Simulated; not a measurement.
Single-point calculation, with input and output: Li4NbO5 (charge −2)

- system: Li4NbO5 (defect cell, 10 atoms in the cell, total charge −2)
- method: DFT LDA, scalar-relativistic, plane waves, PAW, PAW set soft_1, no spin polarisation

The structure derives from a Materials Project entry. Figures and captions count atoms from 1; the log counts them from 0 in places.

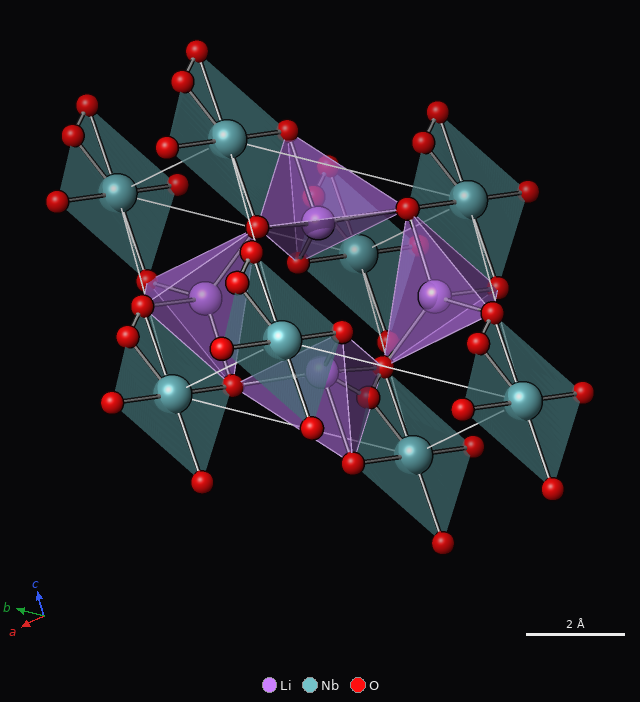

Figure 1. The input geometry (polyhedral view of the reduced cell, seen at an oblique angle; polyhedra are completed across the faces of the cell).

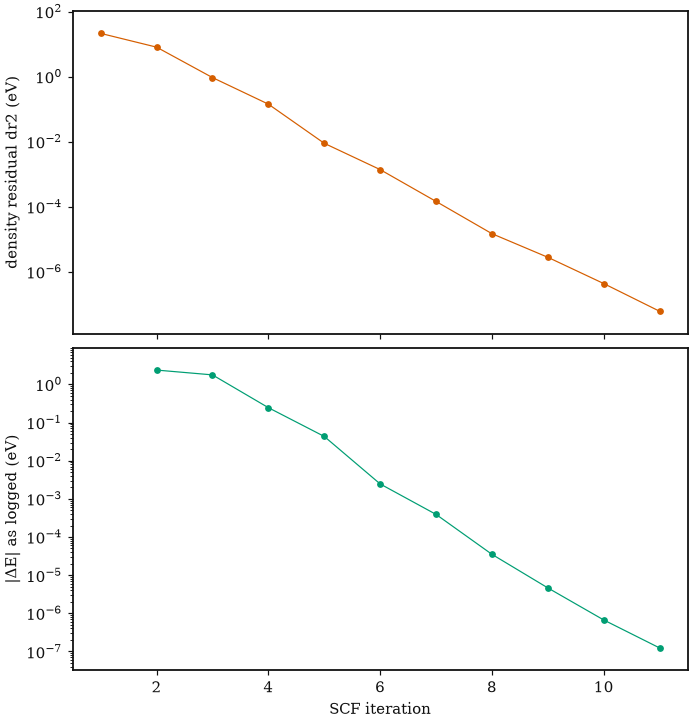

Figure 2. Convergence of the self-consistent field: density residual dr2 and size of the energy change against the SCF iteration. The residual falls at every step.

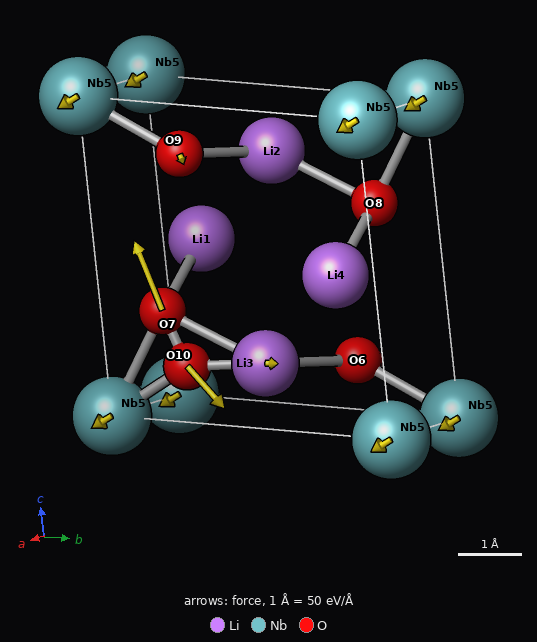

Figure 3. Forces on the atoms as yellow arrows (ball-and-stick view of the reduced cell, seen slightly off an axis; atoms are numbered from 1 in the order of the input); the smallest are left out. The largest act on O7 (61.96 eV/Å); O10 (47.36 eV/Å); Nb5 (21.60 eV/Å). The geometry is not a stationary point of this energy.

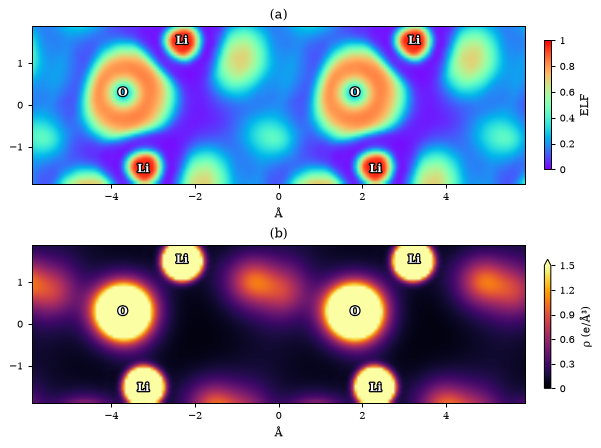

Figure 4. (a) ELF; (b) valence pseudo-density on the (001) plane of the calculation cell. Away from the nuclei the density in this plane falls to 0.04 e/Å³ at its lowest. The strong features right at Li lie inside the PAW spheres (semicore, d or f shells) and say nothing about bonding. The fields are those of the smooth PAW valence density.

The input and output of the run follow.

## Input file
```yaml
crystal:
  lattice:
    - [-3.7593158262, 3.7593158262, 1.6009765348]
    - [3.7593158262, -3.7593158262, 1.6009765348]
    - [3.7593158262, 3.7593158262, -1.6009765348]
  atoms:
    - { symbol: Li, position: [0.3339525669, 0.1561226309, 0.4900751977] }
    - { symbol: Li, position: [0.8438773691, 0.3339525669, 0.177829936] }
    - { symbol: Li, position: [0.1561226309, 0.6660474331, 0.822170064] }
    - { symbol: Li, position: [0.6660474331, 0.8438773691, 0.5099248023] }
    - { symbol: Nb, position: [0.0, 0.0, 0.0] }
    - { symbol: O, position: [0.7573181652, 0.0809602083, 0.8382783735] }
    - { symbol: O, position: [0.9190397917, 0.7573181652, 0.6763579569] }
    - { symbol: O, position: [0.0809602083, 0.2426818348, 0.3236420431] }
    - { symbol: O, position: [0.2426818348, 0.9190397917, 0.1617216265] }
    - { symbol: O, position: [0.0405203935, -0.2, -0.1594796065] }
total_charge: -2
basis:
  ecutwfc: 420
kpoints:
  mp_grid: { grid: [8, 8, 8] }
hamiltonian:
  xc: lda
  pseudopotentials: { kind: paw, paw: { folder: soft_1 } }
scf:
  occupations: { method: gaussian, width: 0.05 }
output:
  forces: true
  stress: true
  eigenvalues: true
  write_density: true
  write_potential: true
  elf: true
  volumetric_format: npy
```

Command:
```bash
dft run input.yaml --threads 4 --pin off --max-ram 8192MiB --backend cpu --events-out ev --progress --plain --runs-dir out
```

## What the program printed
```
Warning: [file] the record states the generating functional pbe (its physics header spells it `PBE`), which answers neither for hamiltonian.xc's functional nor for the lda family's — results may be inconsistent (PPs are generated against a specific XC)
Warning: [file] the record states the generating functional pbe (its physics header spells it `PBE`), which answers neither for hamiltonian.xc's functional nor for the lda family's — results may be inconsistent (PPs are generated against a specific XC)
Warning: [file] the record states the generating functional pbe (its physics header spells it `PBE`), which answers neither for hamiltonian.xc's functional nor for the lda family's — results may be inconsistent (PPs are generated against a specific XC)
Engine: dft, aarch64-unknown-linux-gnu
Pseudopotentials: kind: paw
Pseudopotential: Li, paw, valence charge 3, recommended cutoff 420 eV (normal), [file]
Pseudopotential: Nb, paw, valence charge 13, recommended cutoff 420 eV (normal), [file]
Pseudopotential: O, paw, valence charge 6, recommended cutoff 420 eV (normal), [file]
Functional definition: SPW92
  exchange = slater_x
  correlation = pw_c
Crystal: 10 atoms, lattice volume = 90.503 Å³
Basis set: ecut = 420 eV, 1757 PW (Γ)
Bands: 39, of which v1, the nominal top of the filled ones, is band 29 counted from 1 (28 counted from 0)
Symmetry: 2 space group operations
Space group: Cm (ITA 8), of the structure as read, at distance tolerance 4.5e-5 Å
k-points: 150 of 512 (time reversal used)
Non-local potential: Li, projectors of the file, l = 0: 3, l = 1: 2, l = 2: 1
Non-local potential: Nb, projectors of the file, l = 0: 3, l = 1: 2, l = 2: 2, l = 3: 1
Non-local potential: O, projectors of the file, l = 0: 2, l = 1: 2, l = 2: 1
PAW form: soft (Blöchl's): semilocal exchange-correlation on the pseudo side does not see the compensation charge
PAW frozen core: Nb, regenerated for the run's functional, and the local potential with it (the file was generated under x = pbe(κ = 0.804, μ = 0.2195149727645171), c = pbe(β = 0.06672455060314922))
PAW frozen core: O, regenerated for the run's functional, and the local potential with it (the file was generated under x = pbe(κ = 0.804, μ = 0.2195149727645171), c = pbe(β = 0.06672455060314922))
PAW one-centre angular grid: Li, 110 points (default); XC on 64 Gauss nodes
PAW one-centre angular grid: Nb, 590 points (default); XC on 64 Gauss nodes
PAW one-centre angular grid: O, 110 points (default); XC on 64 Gauss nodes
Initial density: superposition of atomic densities (chi_scale 0.1, normalization cell, long waves kept (reshape's long-wave potential 0.11 eV rms))
Initial wavefunctions: pseudopotential atomic-orbital guess
Functional: x = slater, c = lda
SCF iter   1: F=—  HF=-7999.919290 eV  |F-HF|=—  |Δ(HF+E_count)|=         —  Δρ=1.02e-1  dr2=2.14e1  ethr=3.10e-3  ⟨swp⟩=6.4  Hψ=25492  notcnv=0  defer=24
preconditioner: auto → Kerker (q_TF=auto, 2.526 Å⁻¹)  [metal: Δε(μ)=0.003 eV  Ē_g=13.758 eV  σ=0.050 eV  W_gap=0.03  n_scr=20 (ndim 8)  ℏωp=24.4 eV  f_vac=0.000  D(μ)=4.96/eV (n_scr^D=44)]
SCF iter   2: F=—  HF=-7997.540148 eV  |F-HF|=—  |Δ(HF+E_count)|=    2.38e0  Δρ=5.87e-2  dr2=8.08e0  ethr=3.10e-3  ⟨swp⟩=2.9  Hψ=11117  notcnv=0  defer=569
SCF iter   3: F=—  HF=-7995.756395 eV  |F-HF|=—  |Δ(HF+E_count)|=    1.78e0  Δρ=1.68e-2  dr2=9.38e-1  ethr=3.10e-3  ⟨swp⟩=3.0  Hψ=11494  notcnv=0  defer=531
SCF iter   4: F=—  HF=-7995.510636 eV  |F-HF|=—  |Δ(HF+E_count)|=   2.46e-1  Δρ=7.40e-3  dr2=1.43e-1  ethr=1.64e-3  ⟨swp⟩=2.2  Hψ=8124  notcnv=0  defer=510
SCF iter   5: F=—  HF=-7995.467367 eV  |F-HF|=—  |Δ(HF+E_count)|=   4.33e-2  Δρ=2.34e-3  dr2=8.94e-3  ethr=2.51e-4  ⟨swp⟩=3.7  Hψ=8971  notcnv=0  defer=510
SCF iter   6: F=—  HF=-7995.464904 eV  |F-HF|=—  |Δ(HF+E_count)|=   2.46e-3  Δρ=1.04e-3  dr2=1.39e-3  ethr=1.57e-5  ⟨swp⟩=2.5  Hψ=10022  notcnv=0  defer=498
SCF iter   7: F=—  HF=-7995.464513 eV  |F-HF|=—  |Δ(HF+E_count)|=   3.91e-4  Δρ=3.07e-4  dr2=1.46e-4  ethr=2.45e-6  ⟨swp⟩=2.0  Hψ=7115  notcnv=0  defer=498
SCF iter   8: F=—  HF=-7995.464478 eV  |F-HF|=—  |Δ(HF+E_count)|=   3.51e-5  Δρ=1.09e-4  dr2=1.49e-5  ethr=2.56e-7  ⟨swp⟩=2.0  Hψ=7312  notcnv=0  defer=498
SCF iter   9: F=—  HF=-7995.464473 eV  |F-HF|=—  |Δ(HF+E_count)|=   4.62e-6  Δρ=5.11e-5  dr2=2.80e-6  ethr=2.61e-8  ⟨swp⟩=2.0  Hψ=8865  notcnv=0  defer=498
SCF iter  10: F=—  HF=-7995.464473 eV  |F-HF|=—  |Δ(HF+E_count)|=   6.67e-7  Δρ=1.57e-5  dr2=4.36e-7  ethr=4.91e-9  ⟨swp⟩=2.0  Hψ=8754  notcnv=0  defer=498
SCF iter  11: F=-7995.464472 eV  HF=-7995.464473 eV  |F-HF|=4.33e-8  |Δ(HF+E_count)|=   1.23e-7  Δρ=4.98e-6  dr2=6.13e-8  ethr=1.75e-10  ⟨swp⟩=17.2  Hψ=43012  notcnv=0
SCF 1 converged in 11 iterations: F = -7995.464472 eV  dr2 = 6.13e-8
  greatest PAW one-centre occupation: 1.001 electrons in one spin orbital (limit 2), on the Li atom at site 2 (counted from 0), in its partial waves of l = 0
SCF converged after 11 iterations
Free energy (F): -7995.464472 eV
Harris-Foulkes:  -7995.464473 eV  (|F-HF|=4.33e-8)
Internal energy: -7995.459618 eV  (E = F + TS)
E sigma→0 (E₀):  -7995.462045 eV
Entropy (-TS):   -0.004855 eV (-0.485 meV/atom)
Fermi energy:    10.908279 eV
--- Per-component energies (eV) ---
  E_band       = -542.677833
  E_kinetic    = 1378.114629
  E_local      = -4142.505242  (includes V_loc(G=0)·N_el)
  E_nonlocal   = 324.130303
  E_hartree    = 1534.589734
  E_xc         = -580.892410
  E_vxc        = -736.700928  (∫ρ·V_xc dr)
  E_paw        = -3839.947241  (= ΣΔE_a)
  E_vpaw       = -434.901398  (= ΣTr[D̂ρ^β])
  E_aug_tail   = 0.005333  (compensation charges beyond the density's cutoff)
  E_ewald      = -2669.865024
  E_core_change = 0.910301  (= ΣΔE_core)
  E_smearing   = -0.004855  (= −TS)
  E_closure    = -0.000000  (closes the sum)
  E_deformation_potential = -35.754258  (in the stress; not in F)
  Σ components = -7995.464472   (vs F -7995.464472, Δ=0.00e0)
--- Forces (eV/Å), atoms counted from 1 ---
  atom   1  Li    -0.53844991    -0.79986509     0.00000000
  atom   2  Li     0.10649938     0.01167514     0.00000000
  atom   3  Li    -8.32557281     8.23120914     0.00000000
  atom   4  Li     0.41381635    -0.27405101     0.00000000
  atom   5  Nb    21.00658739    -5.03337492     0.00000000
  atom   6  O      2.05774069    -3.22149958     0.00000000
  atom   7  O    -22.74532164   -57.63063913     0.00000000
  atom   8  O      3.64607283     1.94618724     0.00000000
  atom   9  O      3.59176925     9.41276704     0.00000000
  atom  10  O      0.78681694    47.35759664     0.00000000
  max |Σ_I F_I| component: 4.15e-5 eV/Å
--- Stress (GPa, compression-positive) ---
       94.511593      17.625912       0.000000
       17.625916     123.831382       0.000000
        0.000000       0.000000     -22.743355
  P = ⅓ Tr σ = 65.1999 GPa (651.999 kbar)
--- Band table (eV; the first three rows and the last of 150) ---
  k-point 0: bands = ["-45.7135", "-36.7837", "-36.6521", "-36.3421", "-35.8823", "-29.3717", "-22.8695", "-21.5786", "-21.1333", "-10.4989", "-9.6498", "-9.0368", "-6.9933", "-5.4365", "-4.7042", "-3.0465", "2.3665", "3.2817", "3.8446", "3.9656", "4.4220", "4.7602", "5.2137", "5.3347", "5.6950", "6.0664", "7.0951", "7.2553", "10.9777", "12.0029", "12.4419", "12.6004", "13.3547", "14.3426", "15.6278", "16.2303", "17.0615", "17.7775", "18.4535"]
  k-point 1: bands = ["-45.7135", "-36.7838", "-36.6521", "-36.3421", "-35.8823", "-29.3716", "-22.8694", "-21.5788", "-21.1333", "-10.4995", "-9.6498", "-9.0407", "-6.9758", "-5.4362", "-4.7066", "-3.0740", "2.3866", "3.2533", "3.8510", "3.9651", "4.4997", "4.7677", "5.1723", "5.3433", "5.7021", "6.0419", "7.0700", "7.2356", "10.9787", "11.9930", "12.5073", "12.5739", "13.4443", "14.3008", "15.5210", "16.2184", "16.9606", "17.8413", "18.6394"]
  k-point 2: bands = ["-45.7134", "-36.7840", "-36.6521", "-36.3422", "-35.8823", "-29.3710", "-22.8691", "-21.5791", "-21.1333", "-10.5007", "-9.6501", "-9.0493", "-6.9344", "-5.4354", "-4.7075", "-3.1445", "2.4320", "3.2041", "3.8976", "3.9658", "4.6384", "4.7799", "5.0870", "5.3693", "5.7059", "5.9747", "7.0225", "7.1877", "10.9935", "11.9664", "12.5135", "12.6811", "13.6624", "14.1516", "15.2613", "16.1551", "16.9942", "17.9484", "18.7851"]
  k-point 149: bands = ["-45.7133", "-36.7836", "-36.6539", "-36.3426", "-35.8824", "-29.3669", "-22.8742", "-21.5753", "-21.1336", "-10.3850", "-9.6569", "-9.2007", "-6.8697", "-5.4309", "-4.7213", "-3.2910", "2.6236", "3.2029", "3.9818", "4.3999", "4.4222", "4.6027", "5.0033", "5.1269", "5.6559", "6.4293", "7.1061", "7.1336", "10.0398", "11.8129", "12.7792", "13.2192", "13.2467", "14.7577", "15.1048", "16.9872", "17.3865", "17.8322", "18.7147"]
```

## Results in brief

| quantity | value |
| --- | --- |
| outcome | converged |
| electrons treated | 57 |
| free energy | −7995.4645 eV |
| Fermi energy | 10.908 eV |
| gap on the k-point mesh | none (metallic) |
| pressure | 65.20 GPa |
| largest force (length of the vector) | 61.957 eV/Å |
| hardware | 4 threads of Arm Neoverse V1, 24 GiB of memory available, shared host |
| wall time | 22 s (CPU time 86 s) |
| peak memory | 0.66 GiB |

## Remarks

Warnings of the run: the PAW datasets were made with another functional. The cell holds an odd number of electrons but the run has no spin polarisation, so it comes out as a metal.
